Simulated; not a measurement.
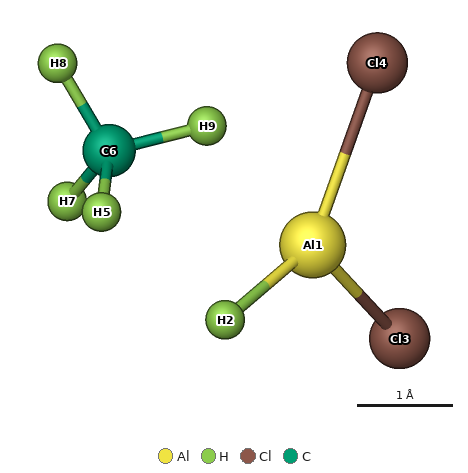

Fig. 1: The input geometry (ball-and-stick view, seen at a tilt; atoms are numbered from 1 in the order of the input). Sticks mark near contacts.

## Run report: CH$_{5}$AlCl$_{2}$, single-point calculation

System: CH$_{5}$AlCl$_{2}$.
Method: RKS PBE0-D4/def2-TZVPP.

The geometry is the reactant side of a reaction. The reaction was set up to form Al1–C6 and H2–H5 and to break Al1–H2 and H5–C6 (atoms counted from 1 in the order of the input); sticks are drawn by distance alone. The geometry comes from this level: PBE0-D4/def2-TZVP.

## Input file
```yaml
crystal:
  periodic: [false, false, false]
  atoms:
    - {symbol: Al, position_ang: [-0.726974, 0.420094, -1.302021]}
    - {symbol: H, position_ang: [0.217457, 1.607311, -1.686136]}
    - {symbol: Cl, position_ang: [-0.453967, -1.466643, -2.162540]}
    - {symbol: Cl, position_ang: [-2.515507, 0.782185, -0.279932]}
    - {symbol: H, position_ang: [0.932296, 0.537435, 0.379534]}
    - {symbol: C, position_ang: [0.689794, -0.270417, 1.082032]}
    - {symbol: H, position_ang: [1.546351, -0.941111, 1.119914]}
    - {symbol: H, position_ang: [0.500626, 0.183211, 2.053259]}
    - {symbol: H, position_ang: [-0.190074, -0.851966, 0.795990]}
basis:
  gaussian: {orbitals: def2-TZVPP}
hamiltonian: {xc: pbe0, dispersion: d4}
output: {orbitals: {seedname: orbitals}}
```

Run on 4 threads of Arm Neoverse V1, 23 GiB of memory available, shared host.

Launch command:
```bash
dft run in.yaml --threads 4 --pin off --events-out ev --progress --plain --max-ram 9574MiB
```

## What the program printed
```
Functional definition: PBE0
  name "PBE0"
  cite "Adamo & Barone, J. Chem. Phys. 110, 6158 (1999) doi:10.1063/1.478522"
  cite "Perdew, Burke & Ernzerhof, Phys. Rev. Lett. 77, 3865 (1996) doi:10.1103/PhysRevLett.77.3865"
  parent pbe
  parameter a = 0.25
  parameter kappa = 0.804
  parameter beta = 0.06672455060314922
  exchange = (1 - a)*pbe_x(kappa = kappa, mu = beta*pi^2/3) + a*exact_x
  correlation = pbe_c(beta = beta)
1425 factors; their error is unknown
mean field evaluation 1: about -32748.5179 eV, gradient 4.6e1 eV
mean field evaluation 2: about -32748.0465 eV, gradient 4.6e1 eV
mean field evaluation 4: about -32753.2178 eV, gradient 1.3e0 eV
mean field evaluation 8: about -32753.2877 eV, gradient 3.2e-1 eV
mean field evaluation 16: about -32753.2878 eV, gradient 1.7e-5 eV
mean field -32753.28781540 eV, -1203.6611262402 hartree, gradient 1.7e-5 eV, S^2 0.000000; 0 other end points of the search recorded, 0 dependent functions left out
reference -32753.28784768 eV, -1203.6611274264 hartree; 29, 29 occupied and 198, 198 virtual orbitals, 1425 factors
Total energy: -32753.45555897 eV, -1203.6672907027 hartree
```

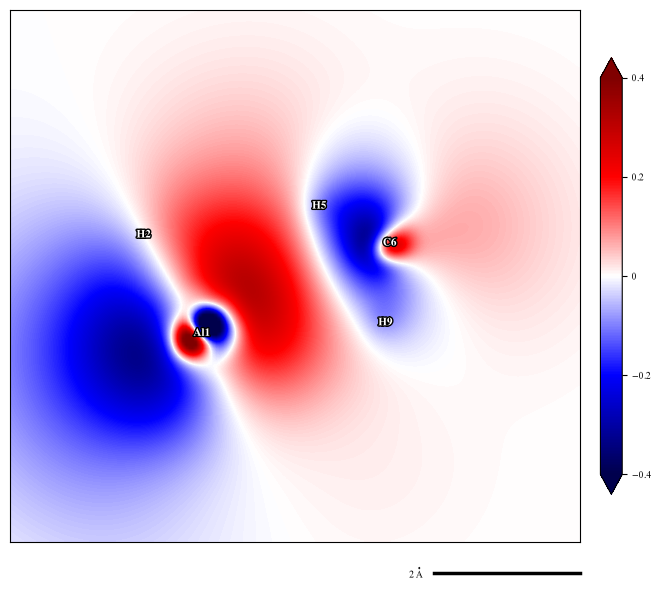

Fig. 2: One frontier orbital on the plane of atoms H5, C6 and H9 (values in Å⁻³ᐟ²; the overall sign is arbitrary). The LUMO, at −0.68 eV. Its weight (Hirshfeld) is mainly on Al1 (60 %), Cl3 (10 %) and Cl4 (10 %).

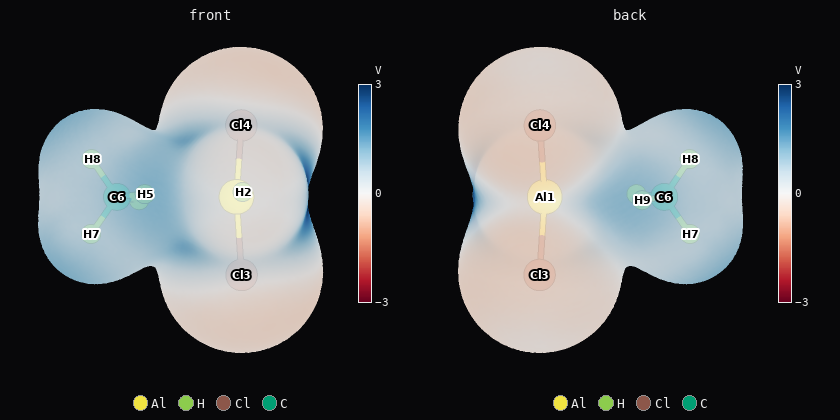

Fig. 3: The molecular electrostatic potential painted on the density surface at 0.002 e/bohr³, seen face on and from behind; the colour scale runs from red (negative) to blue (positive).

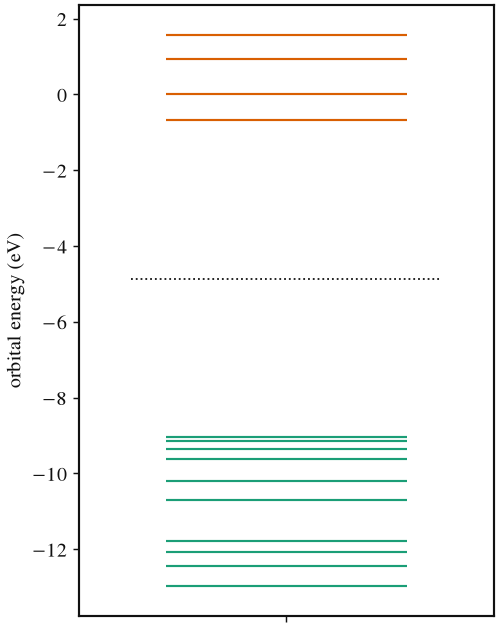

Fig. 4: Orbital energies near the frontier; the dotted line parts filled from empty levels, and levels within 0.02 eV of each other stand side by side. Highest filled −9.04 eV, lowest empty −0.68 eV, 8.36 eV apart.

## Results in brief

- outcome: converged
- total energy: −32753.4556 eV
- mean-field energy: −32753.2878 eV
- dispersion energy: −0.1677 eV
- SCF solution under orbital rotations: stable
- HOMO: −9.04 eV
- LUMO: −0.68 eV
- wall time: 2.7 s (CPU time 9.9 s)
- peak memory: 0.57 GiB
